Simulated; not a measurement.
C2H5LiSi: single-point calculation

The run: single-point calculation of C2H5LiSi. Method and program: RKS PBE-D4/def2-TZVPP.

The geometry is a minimum found at another level. The geometry comes from this level: PBE0-D4/def2-TZVP.

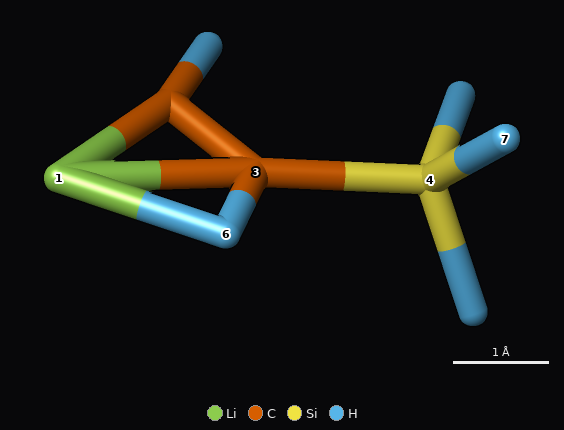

The input geometry (stick view, seen at a tilt; atoms are numbered from 1 in the order of the input). Sticks mark near contacts. Bond lengths as drawn: C–C 1.35 Å, C–H 1.09 to 1.12 Å, C–Li 1.86 to 2.15 Å, C–Si 1.86 Å, H–Li 1.88 Å and H–Si 1.49 Å.

The input:
```yaml
crystal:
  periodic: [false, false, false]
  atoms:
    - {symbol: Li, position_ang: [-1.340549, 2.006573, 1.349147]}
    - {symbol: C, position_ang: [-0.773114, 1.434662, -0.323631]}
    - {symbol: C, position_ang: [-0.285770, 0.400377, 0.394469]}
    - {symbol: Si, position_ang: [0.649435, -1.075567, -0.242865]}
    - {symbol: H, position_ang: [-0.578914, 1.365140, -1.395637]}
    - {symbol: H, position_ang: [-0.428094, 0.369221, 1.507980]}
    - {symbol: H, position_ang: [2.010256, -1.187104, 0.362263]}
    - {symbol: H, position_ang: [-0.044546, -2.361376, 0.066191]}
    - {symbol: H, position_ang: [0.791307, -0.951916, -1.717927]}
basis:
  gaussian: {orbitals: def2-TZVPP}
hamiltonian: {xc: pbe, dispersion: d4}
```

Run on 2 threads of Arm Neoverse V1, 23 GiB of memory available, shared host.

Command:
```bash
dft run in.yaml --threads 2 --pin off --events-out ev --progress --plain --max-ram 4352MiB
```

What the program printed:
```
Functional definition: PBE
  name "PBE"
  cite "Perdew, Burke & Ernzerhof, Phys. Rev. Lett. 77, 3865 (1996) doi:10.1103/PhysRevLett.77.3865"
  parent pbe
  parameter kappa = 0.804
  parameter beta = 0.06672455060314922
  exchange = pbe_x(kappa = kappa, mu = beta*pi^2/3)
  correlation = pbe_c(beta = beta)
1088 factors; their error is unknown
mean field evaluation 1: about -10216.4011 eV, gradient 6.9e1 eV
mean field evaluation 2: about -10139.6989 eV, gradient 1.5e2 eV
mean field evaluation 4: about -10227.7256 eV, gradient 2.4e1 eV
mean field evaluation 8: about -10229.3564 eV, gradient 6.1e-2 eV
mean field evaluation 16: about -10229.3328 eV, gradient 3.2e-5 eV
mean field -10229.33283861 eV, -375.9210481279 hartree, gradient 3.2e-5 eV, S^2 0.000000; 0 other end points of the search recorded, 0 dependent functions left out
reference -10229.33289329 eV, -375.9210501377 hartree; 17, 17 occupied and 176, 176 virtual orbitals, 1088 factors
Total energy: -10229.50162667 eV, -375.9272509748 hartree
```

Summary:

| quantity | value |
| --- | --- |
| outcome | converged |
| total energy | −10229.5016 eV |
| mean-field energy | −10229.3329 eV |
| dispersion energy | −0.1687 eV |
| SCF solution under orbital rotations | stable |
| wall time | 2.1 s (CPU time 4 s) |
| peak memory | 0.2 GiB |
